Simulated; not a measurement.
# A Hubbard U under G0W0: Sr2TiSnO6 (Fm-3m)

Wanted: the sensitivity of G0W0 for Sr2TiSnO6 (Fm-3m) to the U on Ti d.

Main program and level: unnamed code; G0W0 on a series of starts, plane waves, PAW.

## Step 1: Starting point

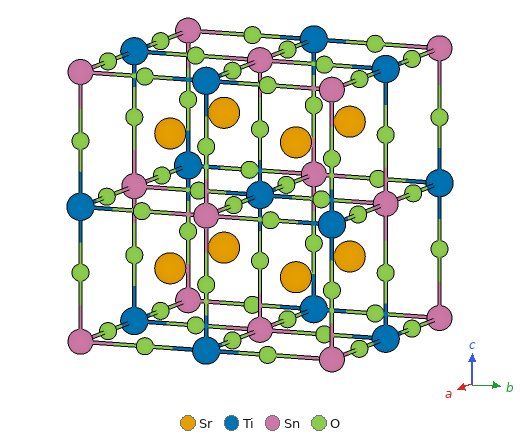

The starting structure, seen slightly off an axis (strontium orange, titanium blue, tin pink, oxygen green). This picture shows the conventional cell, with its axes. Some periodic images of atoms are drawn too.

Structure file:

```cif
data_structure
_symmetry_space_group_name_H-M 'Fm-3m'
_symmetry_Int_Tables_number 225
_cell_length_a 8.0585
_cell_length_b 8.0585
_cell_length_c 8.0585
_cell_angle_alpha 90.000
_cell_angle_beta 90.000
_cell_angle_gamma 90.000
_cell_volume 523.32
loop_
_atom_site_label
_atom_site_type_symbol
_atom_site_symmetry_multiplicity
_atom_site_Wyckoff_symbol
_atom_site_fract_x
_atom_site_fract_y
_atom_site_fract_z
_atom_site_occupancy
Sr1 Sr 8 c 0.25000 0.75000 0.75000 1
Ti1 Ti 4 b 0.50000 0.00000 0.00000 1
Sn1 Sn 4 a 0.00000 0.00000 0.00000 1
O1 O 24 e 0.25589 0.00000 0.00000 1
```

The cell and positions are those that the Materials Project relaxed with its own functionals (PBE, PBE+U or r2SCAN), kept fixed.

## Step 2: Start PBE

Now the one-shot GW correction: screening in the RPA, then the self-energy of the levels asked for. This step takes PAW set soft_1 files.

This step: G0W0 on PBE, plane waves, PAW; PAW set soft_1.

input.yaml reads:

```yaml
crystal:
  lattice:
    - [0.0, 4.02926758, 4.02926758]
    - [4.02926758, 0.0, 4.02926758]
    - [4.02926758, 4.02926758, 0.0]
  atoms:
    - { symbol: Sr, position: [0.25, 0.25, 0.25] }
    - { symbol: Sr, position: [0.75, 0.75, 0.75] }
    - { symbol: Ti, position: [0.5, 0.5, 0.5] }
    - { symbol: Sn, position: [0.0, 0.0, 0.0] }
    - { symbol: O, position: [0.74410874, 0.25589126, 0.25589126] }
    - { symbol: O, position: [0.25589126, 0.74410874, 0.74410874] }
    - { symbol: O, position: [0.25589126, 0.74410874, 0.25589126] }
    - { symbol: O, position: [0.74410874, 0.25589126, 0.74410874] }
    - { symbol: O, position: [0.25589126, 0.25589126, 0.74410874] }
    - { symbol: O, position: [0.74410874, 0.74410874, 0.25589126] }
kpoints:
  mp_grid: { grid: [4, 4, 4] }
hamiltonian:
  xc: pbe
  pseudopotentials: { kind: paw, paw: { folder: soft_1 } }
scf:
  occupations: { method: fixed }
gw:
  n_empty_bands: 545
  ecut_chi: 150.0
  qp_bands: [v3, c3]
  qp_kpoints: band_edges
  screening: { model: contour_deformation }
```

The run is started by

```bash
dft run input.yaml --threads 2 --pin off --max-ram 92160MiB --backend cuda --events-out ev --progress --plain --runs-dir out --devices 1 --max-vram 13GiB
```

Numbers of over 12 decimals in the logs are rounded to 6 here.

Output:

```text
GPUs: using 1 of 1 available (devices: 1).
Engine: dft, x86_64-unknown-linux-gnu
Pseudopotentials: kind: paw
Pseudopotential: Sr, paw, valence charge 10, recommended cutoff 420 eV (normal), soft_1/Sr.paw
Pseudopotential: Ti, paw, valence charge 12, recommended cutoff 420 eV (normal), soft_1/Ti.paw
Pseudopotential: Sn, paw, valence charge 14, recommended cutoff 420 eV (normal), soft_1/Sn.paw
Pseudopotential: O, paw, valence charge 6, recommended cutoff 420 eV (normal), soft_1/O.paw
Functional definition: PBE
  parameter kappa = 0.804
  parameter beta = 0.066725
  exchange = pbe_x(kappa = kappa, mu = beta*pi^2/3)
  correlation = pbe_c(beta = beta)
device memory: the entry about to start is reckoned to put 1.9 GiB on a device that reports 47.9 GiB free (of which the cap on the GPU budget leaves the run 13.0 GiB)
GPU FFT provider: cuFFT
GPU libraries: cuBLAS 13.8.2, cuFFT 12.4.0, cuSOLVER 12.3.4
Crystal: 10 atoms, lattice volume = 130.830 Å³
Basis set: ecut = 420 eV, 2637 PW (Γ)
Bands: 51, of which v1, the nominal top of the filled ones, is band 41 counted from 1 (40 counted from 0)
Symmetry: 48 space group operations
Space group: Fm-3m (ITA 225), of the structure as read, at distance tolerance 5.1e-5 Å
k-points: 8 of 64
Non-local potential: Sr, projectors of the file, l = 0: 3, l = 1: 2, l = 2: 2
Non-local potential: Ti, projectors of the file, l = 0: 3, l = 1: 2, l = 2: 3, l = 3: 1
Non-local potential: Sn, projectors of the file, l = 0: 2, l = 1: 2, l = 2: 2, l = 3: 1
Non-local potential: O, projectors of the file, l = 0: 2, l = 1: 2, l = 2: 1
PAW form: soft (Blöchl's): semilocal exchange-correlation on the pseudo side does not see the compensation charge
PAW one-centre angular grid: Sr, 110 points (default); XC on 64 Gauss nodes
PAW one-centre angular grid: Ti, 590 points (default); XC on 64 Gauss nodes
PAW one-centre angular grid: Sn, 590 points (default); XC on 64 Gauss nodes
PAW one-centre angular grid: O, 110 points (default); XC on 64 Gauss nodes
Initial density: superposition of atomic densities (chi_scale 0.1, normalization cell, long waves kept (reshape's long-wave potential 0.00 eV rms))
Initial wavefunctions: pseudopotential atomic-orbital guess
GPU buffer pool allocated for 64000 grid points (all kernels)
GPU transforms: local potential and band sums: pruned to the plane-wave sphere, on 40×40×40
Functional: x = pbe(κ = 0.804, μ = 0.219515), c = pbe(β = 0.066725)
SCF iter   1: F=—  HF=-19029.688531 eV  |F-HF|=—  |Δ(HF+E_count)|=         —  Δρ=5.11e-2  dr2=3.95e0  ethr=3.10e-3  ⟨swp⟩=5.1  Hψ=1467  notcnv=0  defer=57
preconditioner: auto → Resta (q_TF=auto, 2.524 Å⁻¹)  ε∞=4.3  [insulator: Δε(μ)=3.164 eV  Ē_g=14.948 eV  n_scr=26 (ndim 8)  ℏωp=27.2 eV  f_vac=0.000  ε∞_Penn≈4.3]
SCF iter   2: F=—  HF=-19028.979368 eV  |F-HF|=—  |Δ(HF+E_count)|=   7.09e-1  Δρ=2.83e-2  dr2=1.29e0  ethr=3.10e-3  ⟨swp⟩=3.5  Hψ=802  notcnv=0  defer=52
SCF iter   3: F=—  HF=-19028.736042 eV  |F-HF|=—  |Δ(HF+E_count)|=   2.43e-1  Δρ=9.99e-3  dr2=1.06e-1  ethr=1.57e-3  ⟨swp⟩=3.4  Hψ=745  notcnv=0  defer=55
SCF iter   4: F=—  HF=-19028.740738 eV  |F-HF|=—  |Δ(HF+E_count)|=   4.70e-3  Δρ=6.64e-3  dr2=6.25e-2  ethr=1.29e-4  ⟨swp⟩=3.2  Hψ=831  notcnv=0  defer=60
SCF iter   5: F=—  HF=-19028.734374 eV  |F-HF|=—  |Δ(HF+E_count)|=   6.36e-3  Δρ=1.37e-3  dr2=1.91e-3  ethr=7.62e-5  ⟨swp⟩=2.8  Hψ=529  notcnv=0  defer=60
SCF iter   6: F=—  HF=-19028.734857 eV  |F-HF|=—  |Δ(HF+E_count)|=   4.83e-4  Δρ=3.15e-4  dr2=1.00e-4  ethr=2.33e-6  ⟨swp⟩=2.0  Hψ=615  notcnv=0  defer=60
SCF iter   7: F=—  HF=-19028.735009 eV  |F-HF|=—  |Δ(HF+E_count)|=   1.52e-4  Δρ=8.03e-5  dr2=1.05e-5  ethr=1.22e-7  ⟨swp⟩=2.0  Hψ=687  notcnv=0  defer=59
SCF iter   8: F=—  HF=-19028.735022 eV  |F-HF|=—  |Δ(HF+E_count)|=   1.28e-5  Δρ=1.62e-5  dr2=4.22e-7  ethr=1.28e-8  ⟨swp⟩=2.0  Hψ=652  notcnv=0  defer=51
SCF iter   9: F=-19028.735022 eV  HF=-19028.735022 eV  |F-HF|=2.24e-9  |Δ(HF+E_count)|=   4.09e-7  Δρ=3.61e-6  dr2=2.16e-8  ethr=1.22e-10  ⟨swp⟩=16.8  Hψ=2352  notcnv=0
SCF 1 converged in 9 iterations: F = -19028.735022 eV  dr2 = 2.16e-8
[...]
device memory: the entry about to start is reckoned to put 2.4 GiB on a device that reports 47.9 GiB free (of which the cap on the GPU budget leaves the run 13.0 GiB)
NSCF: frozen V_eff on 8 k-points
[...]
device memory: the entry about to start is reckoned to put 3.6 GiB on a device that reports 47.9 GiB free (of which the cap on the GPU budget leaves the run 13.0 GiB)
NSCF: frozen V_eff on 8 k-points
G₀W₀ screening: q 1/8
[... further progress lines ...]
device memory: the entry about to start is reckoned to put 0.8 GiB on a device that reports 46.5 GiB free (of which the cap on the GPU budget leaves the run 13.0 GiB)
NSCF: frozen V_eff on 1 k-points
SCF converged after 9 iterations
Free energy (F): -19028.735022 eV
Harris-Foulkes:  -19028.735022 eV  (|F-HF|=2.24e-9)
Internal energy: -19028.735022 eV  (E = F + TS)
E sigma→0 (E₀):  -19028.735022 eV
Fermi energy:    9.332764 eV
--- Per-component energies (eV) ---
  E_band       = -338.584429
  E_kinetic    = 1928.063626
  E_local      = -5097.227293  (includes V_loc(G=0)·N_el)
  E_nonlocal   = 981.822691
  E_hartree    = 1891.246700
  E_xc         = -1026.155223
  E_vxc        = -1090.795106  (∫ρ·V_xc dr)
  E_paw        = -11769.692669  (= ΣΔE_a)
  E_vpaw       = -842.945012  (= ΣTr[D̂ρ^β])
  E_aug_tail   = 0.004898  (compensation charges beyond the density's cutoff)
  E_ewald      = -5936.797752
  E_smearing   = -0.000000  (= −TS)
  E_closure    = 0.000000  (closes the sum)
  Σ components = -19028.735022   (vs F -19028.735022, Δ=0.00e0)
--- Band table (eV; the first three rows and the last of 8) ---
  k-point 0: bands = [... 37 lower, 8.6791, 9.3328, 9.3328, 9.3328, 12.4107, 12.4107, 12.4107, 13.4372, ... 6 higher]
  k-point 1: bands = [... 37 lower, 8.7381, 8.9465, 8.9465, 9.1615, 12.4529, 12.5410, 12.5410, 14.2228, ... 6 higher]
  k-point 2: bands = [... 37 lower, 8.7373, 8.8024, 8.8641, 8.8641, 12.4794, 12.6159, 12.6159, 14.8625, ... 6 higher]
  k-point 7: bands = [... 37 lower, 7.9219, 8.1771, 8.7890, 8.7890, 12.6523, 12.6523, 12.9875, 13.0285, ... 6 higher]
--- G₀W₀: contour deformation, 6 samples at zero and on the imaginary axis and 1 off it, 64 q-points, 545 empty bands' worth ---
  eigenvalues of the whole cell's RPA ε∞ on this k-mesh (on a slab, of 1 + 4πα/V) = 4.7942, 4.7942, 4.7942; static W/v taken at q = 0 is 0.208585
  bands read: the sum over 586 bands ends inside a degenerate multiplet in 2 slots, whose members it reads at an even weight; the widest, k=0: bands 586 to 588 (counted from 1) at 1/3 each
  gw.qp_kpoints: band_edges: 8 of 8 stored k-points solved, in 1 pass; an edge of the gap read off the rows below is read off those points alone
    ik  band        ε_KS         Σx   Σc(E_QP)       V_xc       Z   E_QP_lin       E_QP  E_QP is
     0    39      9.3328   -26.1523     4.7095   -20.8462  0.7323     8.7299     8.7362  root
     0    40      9.3328   -26.1523     4.7095   -20.8462  0.7323     8.7299     8.7362  root
     0    41      9.3328   -26.1523     4.7095   -20.8462  0.7323     8.7299     8.7362  root
     0    42     12.4107   -13.4699    -6.8175   -21.5619  0.7246    13.7189    13.6853  root
     0    43     12.4107   -13.4699    -6.8175   -21.5619  0.7246    13.7189    13.6853  root
     0    44     12.4107   -13.4699    -6.8175   -21.5619  0.7246    13.7189    13.6853  root
     1    39      8.9465   -25.4864     4.6577   -20.1944  0.7307     8.3046     8.3122  root
     1    40      8.9465   -25.4864     4.6577   -20.1944  0.7307     8.3046     8.3122  root
     1    41      9.1615   -25.9666     4.7392   -20.6091  0.7308     8.5362     8.5432  root
     1    42     12.4529   -13.5355    -6.8573   -21.6734  0.7232    13.7678    13.7334  root
     1    43     12.5410   -13.7113    -6.8422   -21.8383  0.7206    13.8612    13.8258  root
     1    44     12.5410   -13.7113    -6.8422   -21.8383  0.7206    13.8612    13.8258  root
     2    39      8.8024   -25.6208     4.8316   -20.1200  0.7280     8.1245     8.1333  root
     2    40      8.8641   -26.1739     4.3700   -21.2245  0.7386     8.2790     8.2847  root
[...]
7    40      8.7890   -25.3973     4.7141   -20.0243  0.7289     8.1216     8.1302  root
     7    41      8.7890   -25.3973     4.7141   -20.0243  0.7289     8.1216     8.1302  root
     7    42     12.6523   -13.9400    -6.9726   -22.2184  0.7155    13.9965    13.9582  root
     7    43     12.6523   -13.9400    -6.9726   -22.2184  0.7155    13.9965    13.9582  root
     7    44     12.9875   -14.7589    -7.0480   -23.1363  0.7040    14.3612    14.3169  root
```

The job ended after 22 s (1 × NVIDIA H100 80GB HBM3 (shared by 6 runs) with 2 threads of AMD EPYC 7R13 (Zen 3), shared host; peak memory 1.8 GiB; 30 s of CPU time).

Reading the cycles: dr2 is the Hartree energy of the density residual (eV), the measure of convergence; HF is the Harris–Foulkes estimate of the energy, which meets the free energy F at convergence.

This step gave:

* bands summed: 586
* RPA ε∞ on this mesh (eigenvalues): 4.794, 4.794, 4.794
* plane waves in the screening matrix: 537
* q-points in the mesh: 64
* G0W0 gap on the mesh: 4.926 eV
* k of the valence top: 0, 0, 0
* k of the conduction bottom: 0, -0.5, -0.5
* starting gap on the mesh: 3.061 eV
* Z at the valence top: 0.7323
* Z at the conduction bottom: 0.7717
* least direct G0W0 gap on the computed points: 4.949 eV

The gap on the mesh goes from 3.06 eV to 4.93 eV, a correction of +1.87 eV, though a band edge has moved to another state.

## Step 3: Start PBE+U(Ti-d,5)

A Hubbard term shifts the chosen shell in the start, and with it the screening and the orbitals.

This step: G0W0 on PBE+U, plane waves, PAW; PAW set soft_1.

Changes to input.yaml since step 2:

```diff
@@ -20,2 +20,5 @@
   xc: pbe
+  hubbard:
+    projectors: ortho-atomic
+    sites: [{ species: Ti, l: d, u_eff: 5.0 }]
   pseudopotentials: { kind: paw, paw: { folder: soft_1 } }
```

Output:

```text
GPUs: using 1 of 1 available (devices: 1).
[...]
GPU FFT provider: cuFFT
GPU libraries: cuBLAS 13.8.2, cuFFT 12.4.0, cuSOLVER 12.3.4
Crystal: 10 atoms, lattice volume = 130.830 Å³
Basis set: ecut = 420 eV, 2637 PW (Γ)
Bands: 51, of which v1, the nominal top of the filled ones, is band 41 counted from 1 (40 counted from 0)
[... 1 set-up line left out ...]
[...]
k-points: 8 of 64
[...]
GPU buffer pool allocated for 64000 grid points (all kernels)
[...]
SCF iter   1: F=—  HF=-19025.612794 eV  |F-HF|=—  |Δ(HF+E_count)|=         —  Δρ=5.71e-2  dr2=5.02e0  ethr=3.10e-3  ⟨swp⟩=5.8  Hψ=1503  notcnv=0  defer=50
[...]
SCF iter   9: F=-19024.439312 eV  HF=-19024.439312 eV  |F-HF|=8.17e-9  |Δ(HF+E_count)|=   4.34e-7  Δρ=3.93e-6  dr2=2.01e-8  ethr=1.22e-10  ⟨swp⟩=16.2  Hψ=2190  notcnv=0
SCF 1 converged in 9 iterations: F = -19024.439312 eV  dr2 = 2.01e-8
[...]
Occupation matrices written to <dir>
[...]
0    39      9.4363   -26.2314     4.7093   -20.8476  0.7404     8.7546     8.7619  root
     0    40      9.4363   -26.2314     4.7093   -20.8476  0.7404     8.7546     8.7619  root
     0    41      9.4363   -26.2314     4.7093   -20.8476  0.7404     8.7546     8.7619  root
     0    42     12.8860   -13.0936    -6.8997   -20.4311  0.7227    13.3274    13.3238  root
     0    43     12.8860   -13.0936    -6.8997   -20.4311  0.7227    13.3274    13.3238  root
     0    44     12.8860   -13.0936    -6.8997   -20.4311  0.7227    13.3274    13.3238  root
     1    39      9.0439   -25.5462     4.6520   -20.1759  0.7393     8.3167     8.3256  root
     1    40      9.0439   -25.5462     4.6520   -20.1759  0.7393     8.3167     8.3256  root
[...]
7    41      8.8910   -25.4762     4.7155   -20.0121  0.7376     8.1325     8.1425  root
     7    42     13.0269   -16.0330    -4.9456   -21.9259  0.7666    13.9855    13.9742  root
     7    43     13.0995   -13.4784    -7.0487   -21.0151  0.7145    13.5922    13.5874  root
     7    44     13.0995   -13.4784    -7.0487   -21.0151  0.7145    13.5922    13.5874  root
[key lines of the parts left out:]
SCF converged after 9 iterations
Free energy (F): -19024.439312 eV
Fermi energy:    9.436308 eV
```

Run time: 30 s. Hardware: 1 × NVIDIA H100 80GB HBM3 (shared by 6 runs) with 2 threads; peak memory 1.8 GiB; 43 s of CPU time.

This step gave:

| Item | Value |
| --- | --- |
| bands summed | 586 |
| RPA ε∞ on this mesh (eigenvalues) | 4.573, 4.573, 4.573 |
| plane waves in the screening matrix | 537 |
| q-points in the mesh | 64 |
| G0W0 gap on the mesh | 4.545 eV |
| k of the valence top | 0, 0, 0 |
| k of the conduction bottom | 0, -0.5, -0.5 |
| starting gap on the mesh | 2.988 eV |
| Z at the valence top | 0.7404 |
| Z at the conduction bottom | 0.7203 |
| least direct G0W0 gap on the computed points | 4.562 eV |

Against the run with 4×4×4 mesh, 545 empty bands, screening to 150 eV, PAW set soft_1 files on PBE, the gap moves by −0.38 eV, while the start moved by −0.07 eV.

## Step 4: Start PBE+U(Ti-d,8)

Changes to input.yaml since step 3:

```diff
@@ -22,3 +22,3 @@
     projectors: ortho-atomic
-    sites: [{ species: Ti, l: d, u_eff: 5.0 }]
+    sites: [{ species: Ti, l: d, u_eff: 8.0 }]
   pseudopotentials: { kind: paw, paw: { folder: soft_1 } }
```

Output:

```text
GPUs: using 1 of 1 available (devices: 1).
[...]
GPU FFT provider: cuFFT
GPU libraries: cuBLAS 13.8.2, cuFFT 12.4.0, cuSOLVER 12.3.4
Crystal: 10 atoms, lattice volume = 130.830 Å³
Basis set: ecut = 420 eV, 2637 PW (Γ)
Bands: 51, of which v1, the nominal top of the filled ones, is band 41 counted from 1 (40 counted from 0)
[... 1 set-up line left out ...]
[...]
k-points: 8 of 64
[...]
1    40      9.1050   -25.5872     4.6470   -20.1650  0.7448     8.3202     8.3298  root
[...]
7    41      8.9560   -25.5336     4.7174   -20.0071  0.7433     8.1361     8.1470  root
     7    42     12.9950   -16.0874    -4.9047   -21.7678  0.7676    13.7778    13.7707  root
     7    43     13.4969   -13.1390    -7.0729   -20.0717  0.7146    13.3571    13.3568  root
     7    44     13.4969   -13.1390    -7.0729   -20.0717  0.7146    13.3571    13.3568  root
[key lines of the parts left out:]
SCF converged after 9 iterations
Free energy (F): -19022.045196 eV
Fermi energy:    9.501524 eV
```

Run time: 26 s. Hardware: 1 × NVIDIA H100 80GB HBM3 (shared by 6 runs) with 2 threads; peak memory 1.8 GiB.

This step gave:

```
bands summed                                 : 586
RPA ε∞ on this mesh (eigenvalues)            : 4.442, 4.442, 4.442
plane waves in the screening matrix          : 537
G0W0 gap on the mesh                         : 4.297 eV
k of the valence top                         : 0, 0, 0
k of the conduction bottom                   : 0, -0.5, -0.5
starting gap on the mesh                     : 2.891 eV
least direct G0W0 gap on the computed points : 4.324 eV
```

Against the run with 4×4×4 mesh, 545 empty bands, screening to 150 eV, PAW set soft_1 files on PBE+U(Ti-d,5), the gap moves by −0.25 eV, while the start moved by −0.10 eV.

## Step 5: Start PBE+U(Ti-d,10)

Changes to input.yaml since step 4:

```diff
@@ -22,3 +22,3 @@
     projectors: ortho-atomic
-    sites: [{ species: Ti, l: d, u_eff: 8.0 }]
+    sites: [{ species: Ti, l: d, u_eff: 10.0 }]
   pseudopotentials: { kind: paw, paw: { folder: soft_1 } }
```

Output:

```text
GPUs: using 1 of 1 available (devices: 1).
[...]
GPU FFT provider: cuFFT
GPU libraries: cuBLAS 13.8.2, cuFFT 12.4.0, cuSOLVER 12.3.4
Crystal: 10 atoms, lattice volume = 130.830 Å³
Basis set: ecut = 420 eV, 2637 PW (Γ)
Bands: 51, of which v1, the nominal top of the filled ones, is band 41 counted from 1 (40 counted from 0)
[... 1 set-up line left out ...]
[...]
k-points: 8 of 64
[...]
1    40      9.1455   -25.6151     4.6438   -20.1579  0.7483     8.3220     8.3321  root
[...]
7    41      8.9995   -25.5742     4.7196   -20.0053  0.7468     8.1387     8.1501  root
     7    42     12.9662   -16.1319    -4.8725   -21.6631  0.7682    13.6297    13.6248  root
     7    43     13.8383   -12.8890    -7.0623   -19.3313  0.7152    13.2251    13.2182  root
     7    44     13.8383   -12.8890    -7.0623   -19.3313  0.7152    13.2251    13.2182  root
[key lines of the parts left out:]
SCF converged after 9 iterations
Free energy (F): -19020.539247 eV
Fermi energy:    9.544754 eV
```

Run time: 30 s. Hardware: 1 × NVIDIA H100 80GB HBM3 (shared by 6 runs) with 2 threads; peak memory 1.8 GiB; 39 s of CPU time.

Numbers from this step:

```yaml
bands_summed: 586
rpa_eps_infinity_on_this_mesh_eigenvalues: 4.361, 4.361, 4.361
plane_waves_in_the_screening_matrix: 537
g0w0_gap_on_the_mesh: 4.152 eV
k_of_the_valence_top: 0, 0, 0
k_of_the_conduction_bottom: 0, -0.5, -0.5
starting_gap_on_the_mesh: 2.818 eV
least_direct_g0w0_gap_on_the_computed_points: 4.176 eV
```

Against the run with 4×4×4 mesh, 545 empty bands, screening to 150 eV, PAW set soft_1 files on PBE+U(Ti-d,8), the gap moves by −0.15 eV, while the start moved by −0.07 eV.

## Step 6: The series

All with 4×4×4 mesh, 545 empty bands, screening to 150 eV, PAW set soft_1 files. Times are wall times on 1 × NVIDIA H100 80GB HBM3 (shared by 6 runs) with 2 threads of AMD EPYC 7R13 (Zen 3), shared host, good to a factor of about two.

```
U on Ti d (eV)  starting gap (eV)  G0W0 gap (eV)  shift (eV)  mean RPA ε∞  time
             0               3.06           4.93       +1.87         4.79  22 s
             5               2.99           4.55       +1.56         4.57  30 s
             8               2.89           4.30       +1.41         4.44  26 s
            10               2.82           4.15       +1.33         4.36  30 s
```

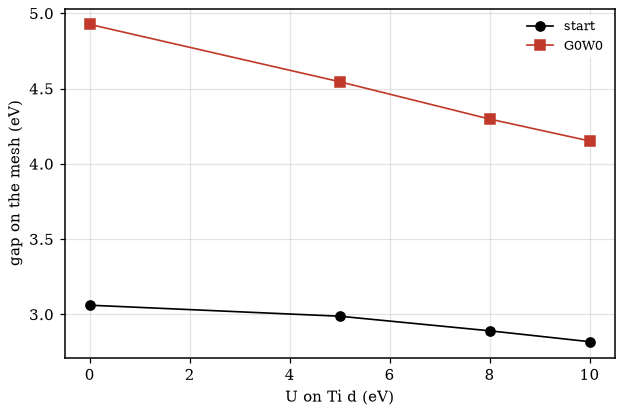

Starting and G0W0 gaps against the U on Ti d.

## Step 7: Results

```
PBE            : start 3.06 eV, G0W0 4.93 eV
PBE+U(Ti-d,5)  : start 2.99 eV, G0W0 4.55 eV
PBE+U(Ti-d,8)  : start 2.89 eV, G0W0 4.30 eV
PBE+U(Ti-d,10) : start 2.82 eV, G0W0 4.15 eV
known limits   : not at the basis limit; no spin-orbit coupling
```

In words: From 0 to 10 eV the starting gap changes by −0.24 eV and the G0W0 gap by −0.77 eV, while the mean ε∞ goes from 4.79 to 4.36. The correction stays positive over the whole series, so no start here reproduces itself. Bands and cutoff are finite, so the gap is not at the basis limit. The miss can reach some tenths of an eV and take either sign; the mesh is an error of its own. The many-body steps are scalar-relativistic: spin-orbit coupling is not in them.

[Paths, hosts, dates, memory and timing lines, banners, echoed tables and standing remarks are left out of the program output.]

[Logs are printed without paths, hosts, clocks, repeated set-up lines and the standing remarks that a program may print on its own settings, such as how far it seeks lower states.]

[Runs of the session that timed out or met a known fault of the program may be left out.]

[Cells called generated may have been cut or substituted from an entry of the Crystallography Open Database or the Materials Project.]

[Hosts, paths, dates, database ids (printed as entryN), source tags and the programs' standing remarks are cut or masked in the printed files.]
